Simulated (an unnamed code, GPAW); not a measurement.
# Where the muon stops in CsPbCl3

Aim: the sites at which an implanted muon comes to rest in CsPbCl3, and what a muon-spin experiment would see there. The muon is a hydrogen atom in the runs.

Program: the unnamed code. Level of theory: DFT, PBE, plane-wave PAW, PAW set soft_1, spin-polarised where the cell is neutral, scalar-relativistic. Results are calculated unless marked as measured.

## Step 1: The starting structure

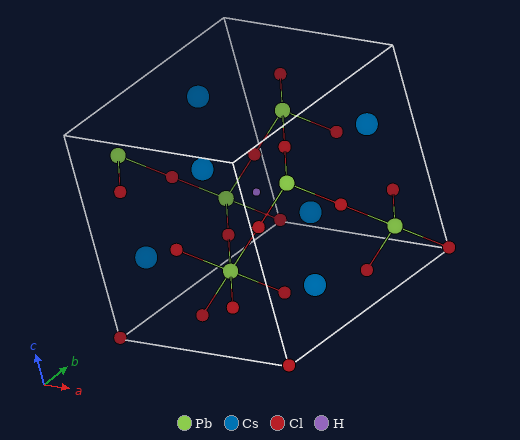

The cell as given, from a free direction (lead green, caesium blue, chlorine red, hydrogen purple). Some periodic images of atoms are drawn too.

The cell holds 21 atoms: 4 Pb, 4 Cs, 12 Cl and 1 H. Its edges and angles: a = 9.708 Å, b = 9.708 Å, c = 9.708 Å, α = 70.5°, β = 109.5°, γ = 70.5°. It derives from CsPbCl3. Nearest the centre at fractional (-0.002, 0.249, 0.744): H21 at 0.00 Å, Cl9 at 2.75 Å, Cl13 at 2.77 Å, Cs5 at 2.78 Å, Cs8 at 2.82 Å, Cl15 at 2.83 Å, Cl10 at 2.85 Å, Pb1 at 3.91 Å. The cell carries charge +1.

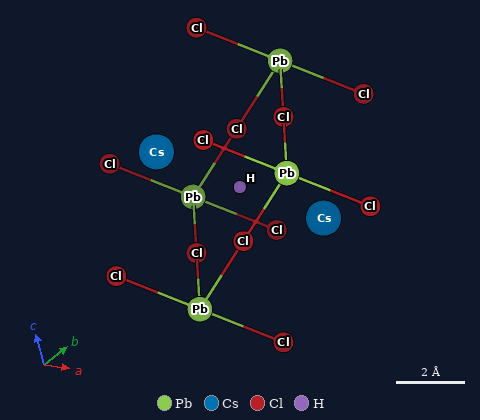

The atoms within 5 Å of the centre.

## Step 2: Start at (-0.002, 0.249, 0.744), cell charge +1

The muon is put into a void, 2.75 Å from the nearest atom. The cell has one electron fewer, as for a bare positive muon.

File input.yaml:

```yaml
crystal:
  lattice:
    - [-5.605, 5.605, -5.605]
    - [-5.605, -5.605, -5.605]
    - [-5.605, -5.605, 5.605]
  atoms:
    - { symbol: Pb, position: [0.0, 0.0, 0.5] }
    - { symbol: Pb, position: [0.5, 0.0, 0.0] }
    - { symbol: Pb, position: [0.5, 0.5, 0.5] }
    - { symbol: Pb, position: [0.0, 0.5, 0.0] }
    - { symbol: Cs, position: [0.0, 0.5, 0.5] }
    - { symbol: Cs, position: [0.5, 0.5, 0.0] }
    - { symbol: Cs, position: [0.5, 0.0, 0.5] }
    - { symbol: Cs, position: [0.0, 0.0, 0.0] }
    - { symbol: Cl, position: [0.75, 0.25, 0.5] }
    - { symbol: Cl, position: [0.25, 0.25, 0.0] }
    - { symbol: Cl, position: [0.25, 0.75, 0.5] }
    - { symbol: Cl, position: [0.75, 0.75, 0.0] }
    - { symbol: Cl, position: [0.25, 0.0, 0.75] }
    - { symbol: Cl, position: [0.75, 0.0, 0.25] }
    - { symbol: Cl, position: [0.75, 0.5, 0.75] }
    - { symbol: Cl, position: [0.25, 0.5, 0.25] }
    - { symbol: Cl, position: [0.0, 0.25, 0.25] }
    - { symbol: Cl, position: [0.5, 0.25, 0.75] }
    - { symbol: Cl, position: [0.5, 0.75, 0.25] }
    - { symbol: Cl, position: [0.0, 0.75, 0.75] }
    - { symbol: H, position: [-0.00178, 0.24911, 0.74376] }
total_charge: 1
kpoints:
  mp_grid: { grid: [2, 2, 2] }
scf:
  lower_state_search: "off"
  occupations: { method: fermi_dirac, width: 0.02 }
hamiltonian:
  xc: pbe
  pseudopotentials: { kind: paw, paw: { folder: soft_1 } }
output:
  forces: true
# [... lines on directions and stored grids left out ...]
relax:
  f_tol: 0.03
  max_steps: 35
```

The run is started by

```console
> dft run input.yaml --threads 4 --pin off --max-ram 8192MiB --backend cpu --events-out ev --progress --plain --runs-dir out
```

Numbers of over 12 decimals in the logs are rounded to 6 here.

Output:

```text
Engine: dft, aarch64-unknown-linux-gnu
Pseudopotentials: kind: paw
Pseudopotential: Pb, paw, valence charge 14, recommended cutoff 420 eV (normal), soft_1/Pb.paw
Pseudopotential: Cs, paw, valence charge 9, recommended cutoff 420 eV (normal), soft_1/Cs.paw
Pseudopotential: Cl, paw, valence charge 7, recommended cutoff 420 eV (normal), soft_1/Cl.paw
Pseudopotential: H, paw, valence charge 1, recommended cutoff 420 eV (normal), soft_1/H.paw
Functional definition: PBE
  parameter kappa = 0.804
  parameter beta = 0.066725
  exchange = pbe_x(kappa = kappa, mu = beta*pi^2/3)
  correlation = pbe_c(beta = beta)
Crystal: 21 atoms, lattice volume = 704.347 Å³
Basis set: ecut = 420 eV, 13811 PW (Γ), exchange–correlation on 144×144×144 points (8 copies of the dense FFT grid, shifted against one another)
Bands: 109, of which v1, the nominal top of the filled ones, is band 88 counted from 1 (87 counted from 0)
Symmetry: 1 space group operations
Space group: P1 (ITA 1), of the structure as read, at distance tolerance 8.9e-5 Å
k-points: 8
Non-local potential: Pb, projectors of the file, l = 0: 2, l = 1: 2, l = 2: 2, l = 3: 1
Non-local potential: Cs, projectors of the file, l = 0: 3, l = 1: 2, l = 2: 2, l = 3: 2
Non-local potential: Cl, projectors of the file, l = 0: 2, l = 1: 2, l = 2: 1
Non-local potential: H, projectors of the file, l = 0: 2, l = 1: 1
PAW form: soft (Blöchl's): semilocal exchange-correlation on the pseudo side does not see the compensation charge
PAW one-centre angular grid: Pb, 590 points (default); XC on 64 Gauss nodes
PAW one-centre angular grid: Cs, 194 points (default); XC on 64 Gauss nodes
PAW one-centre angular grid: Cl, 110 points (default); XC on 64 Gauss nodes
PAW one-centre angular grid: H, 110 points (default); XC on 64 Gauss nodes
Initial density: superposition of atomic densities (chi_scale 0.1, normalization cell, long waves kept (reshape's long-wave potential 0.01 eV rms))
Initial wavefunctions: pseudopotential atomic-orbital guess
Functional: x = pbe(κ = 0.804, μ = 0.219515), c = pbe(β = 0.066725)
SCF iter   1: F=—  HF=-83325.333832 eV  |F-HF|=—  |Δ(HF+E_count)|=         —  Δρ=3.27e-2  dr2=1.77e1  ethr=3.10e-3  ⟨swp⟩=8.4  Hψ=4294  notcnv=0  defer=63
preconditioner: auto → LDOS  [insulator: Δε(μ)=0.422 eV  Ē_g=12.918 eV  σ=0.020 eV  W_gap=0.55  n_scr=134 (ndim 8)  ℏωp=18.1 eV  f_vac=0.014  D(μ)=32.66/eV (n_scr^D=320)  ε∞_Penn≈3.0  β→1.0]
SCF iter   2: F=—  HF=-83326.601840 eV  |F-HF|=—  |Δ(HF+E_count)|=    1.27e0  Δρ=3.42e-2  dr2=1.96e1  ethr=3.10e-3  ⟨swp⟩=6.2  Hψ=2390  notcnv=0  defer=109
preconditioner: auto → Resta (q_TF=auto, 2.165 Å⁻¹)  ε∞=2.8  [insulator: Δε(μ)=2.124 eV  Ē_g=13.586 eV  σ=0.020 eV  W_gap=1.00  n_scr=134 (ndim 8)  ℏωp=18.3 eV  f_vac=0.063  D(μ)=0.00/eV (n_scr^D=0)  ε∞_Penn≈2.8  β→0.5]
[...]
relax step  23: F+E_penalty+E_count = -83322.86441634 eV  Δ(F+E_penalty+E_count) = -1.869e-3 eV  max|allowed force component| = 1.546e-2 eV/Å  Δτ_max = 0.0382 Å  (7 SCF iters, accepted)
NSCF: frozen V_eff on 8 k-points
[...]
SCF converged after 7 iterations
Free energy (F): -83322.864416 eV
Harris-Foulkes:  -83322.864416 eV  (|F-HF|=1.52e-8)
Internal energy: -83322.864416 eV  (E = F + TS)
E sigma→0 (E₀):  -83322.864416 eV
Fermi energy:    4.711328 eV
[...]
--- Forces (eV/Å), atoms counted from 1 ---
  atom   1  Pb    -0.01545640    -0.01000621    -0.00148385
  atom   2  Pb     0.01096533    -0.00442824    -0.00064616
  atom   3  Pb    -0.00156250     0.00398296     0.00029380
  atom   4  Pb     0.00775867     0.00499257     0.00025813
  atom   5  Cs     0.00198356     0.00329297     0.00812715
  atom   6  Cs    -0.00161824     0.00036467     0.00184407
  atom   7  Cs     0.00243454     0.00381261     0.00199338
  atom   8  Cs     0.00041608     0.00032435    -0.00215161
[...]
atom  18  Cl    -0.00146539    -0.00040970    -0.00041983
  atom  19  Cl    -0.00029090    -0.00096177     0.00111996
  atom  20  Cl    -0.00390957     0.00028824     0.00344061
  atom  21  H     -0.00830205     0.01307207    -0.00460668
  max |Σ_I F_I| component: 1.45e-5 eV/Å
--- Band table (eV; the first three rows and the last of 8) ---
  k-point 0: bands = [... 84 lower, 1.9111, 2.4538, 2.9266, 3.0621, 6.1147, 6.3421, 6.5011, 6.5464, ... 17 higher]
  k-point 1: bands = [... 84 lower, 1.9734, 2.0627, 2.1934, 2.7192, 6.0256, 6.4901, 7.0464, 7.3753, ... 17 higher]
  k-point 2: bands = [... 84 lower, 2.0286, 2.0405, 2.2575, 2.6251, 6.2347, 6.3351, 6.7625, 7.3436, ... 17 higher]
  k-point 7: bands = [... 84 lower, 2.0500, 2.0946, 2.4833, 3.4264, 6.0073, 6.0992, 6.1077, 6.6813, ... 17 higher]
--- Relaxed structure (23 steps of the walk, 22 accepted, 0 SCFs on fresh bases) ---
  F+E_penalty+E_count = -83322.86441634 eV   max|allowed force component| = 1.546e-2 eV/Å
  atoms:
    - { symbol: Pb, position: [-0.021210, -0.011132, 0.473796] }
    - { symbol: Pb, position: [0.501563, 0.010627, 0.014171] }
    - { symbol: Pb, position: [0.515654, 0.498386, 0.510832] }
    - { symbol: Pb, position: [-0.00901382, 0.508025, -0.00227517] }
    - { symbol: Cs, position: [0.043501, 0.490575, 0.498886] }
    - { symbol: Cs, position: [0.480695, 0.523094, -0.00876546] }
    - { symbol: Cs, position: [0.455868, 0.018439, 0.486603] }
    - { symbol: Cs, position: [0.016759, -0.026160, 0.023134] }
    - { symbol: Cl, position: [0.870302, 0.232353, 0.593974] }
    - { symbol: Cl, position: [0.185937, 0.259928, -0.058467] }
    - { symbol: Cl, position: [0.227450, 0.740890, 0.468980] }
    - { symbol: Cl, position: [0.796193, 0.752122, 0.064830] }
    - { symbol: Cl, position: [0.251154, 0.00214218, 0.733641] }
    - { symbol: Cl, position: [0.652669, 0.087443, 0.256676] }
    - { symbol: Cl, position: [0.677349, 0.585047, 0.744150] }
    - { symbol: Cl, position: [0.288137, 0.457646, 0.267914] }
    - { symbol: Cl, position: [-0.014564, 0.245902, 0.239998] }
    - { symbol: Cl, position: [0.519078, 0.242049, 0.759935] }
    - { symbol: Cl, position: [0.477606, 0.752108, 0.229222] }
    - { symbol: Cl, position: [0.018446, 0.754050, 0.767739] }
    - { symbol: H, position: [0.064648, 0.125576, 0.678787] }
```

The job ended after 3.5 min (4 threads of Arm Neoverse V1, shared host; peak memory 2 GiB; 14 min of CPU time).

Step by step (22 of 23):

```
step  energy less that of the first step (eV)  largest force component (eV/Å)
   1                                   0.0000                          0.2820
   2                                  -0.1793                          0.3964
   3                                  -0.5058                          0.6641
   4                                  -0.9708                          1.3496
   5                                  -1.7106                          2.0999
   6                                  -2.2397                          1.7477
   7                                  -2.5568                          0.7077
   8                                  -2.7329                          0.3839
   9                                  -2.8378                          0.2200
  10                                  -2.9098                          0.1521
  11                                  -2.9197                          0.0459
  13                                  -2.9404                          0.0505
  14                                  -2.9551                          0.0623
  15                                  -3.0239                          0.0854
  16                                  -3.0740                          0.1061
  17                                  -3.1274                          0.1001
  18                                  -3.2097                          0.0955
  19                                  -3.2388                          0.1063
  20                                  -3.2359                          0.1253
  21                                  -3.2481                          0.0281
  22                                  -3.2489                          0.0331
  23                                  -3.2507                          0.0155
```

Relaxation step 20 was tried and not accepted.

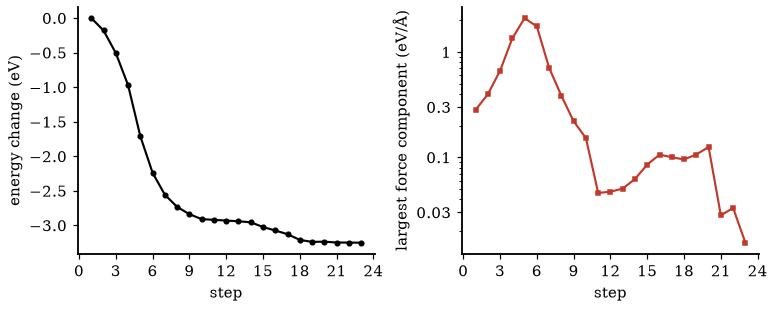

Energy and largest force along the relaxation.

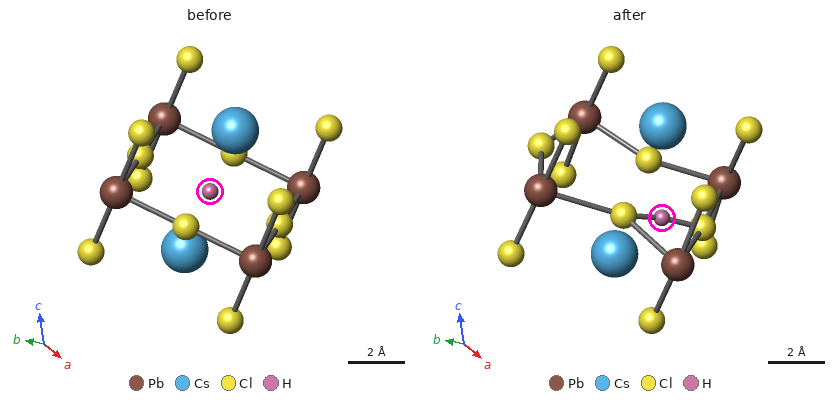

Before and after: the atoms that start within 5 Å of the centre. H21, which moves most, is ringed if it is among them.

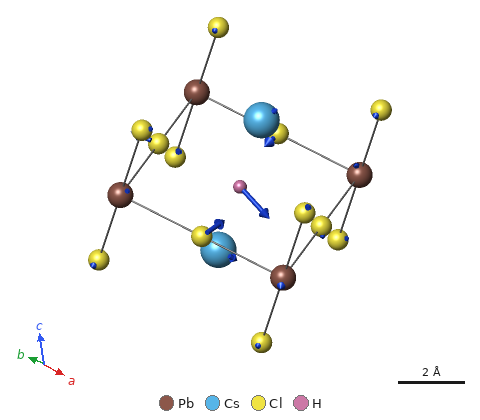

Displacements in the relaxation near the centre, scaled; the longest in the cell stands for 1.58 Å.

The atoms that moved most (Å):

```csv
atom,dx,dy,dz,length
H21,0.684,1.429,-0.044,1.585
Cl9,-1.102,0.246,-0.049,1.130
Cl14,0.018,-1.073,0.093,1.077
Cl15,-0.037,-0.851,-0.102,0.858
Cl12,-0.634,-0.116,0.093,0.651
Cl10,0.631,-0.087,-0.024,0.638
Cs5,-0.185,0.303,-0.197,0.406
Cl16,-0.077,0.351,0.124,0.380
```

The relaxed structure:

```xyz
21
Lattice="-5.6050 5.6050 -5.6050 -5.6050 -5.6050 -5.6050 -5.6050 -5.6050 5.6050" Properties=species:S:1:pos:R:3 pbc="T T T"
Pb   -2.4744   -2.7121    2.8369
Pb   -2.9503    2.6723   -2.7914
Pb   -8.5469   -2.7664   -2.8205
Pb   -2.7842   -2.8852   -2.8097
Cs   -5.7897   -5.3021   -0.1972
Cs   -5.5771   -0.1885   -5.6754
Cs   -5.3859   -0.2756    0.0689
Cs   -0.0770    0.1109    0.1824
Cl   -9.5096    0.2465   -2.8512
Cl   -2.1714   -0.0870   -2.8268
Cl   -8.0562   -5.5065   -2.7989
Cl   -9.0417   -0.1163   -8.3149
Cl   -5.5318   -2.7163    2.6923
Cl   -5.5870    1.7294   -2.7097
Cl  -11.2467   -3.6536   -2.9048
Cl   -5.6818   -2.4518   -2.6785
Cl   -2.6418   -2.8051    0.0485
Cl   -8.5256   -2.7067   -0.0067
Cl   -8.1773   -2.8234   -5.6078
Cl   -8.6330   -8.4262   -0.0267
H    -4.8708   -4.1461    2.7384
```

Nearest to the muon at the end: Cl 1.55 Å, Cl 1.58 Å, Pb 2.79 Å, Cs 3.29 Å, Cl 3.29 Å, Cs 3.43 Å. The second moment of the nuclear dipoles gives a zero-field width Δ of 0.141 μs⁻¹.

[end of part 1 of 3]

[Logs are printed without paths, hosts, clocks, repeated set-up lines and the standing remarks that a program may print on its own settings, such as how far it seeks lower states.]

[Hosts, paths, dates, database ids (printed as entryN), source tags and the programs' standing remarks are cut or masked in the printed files.]
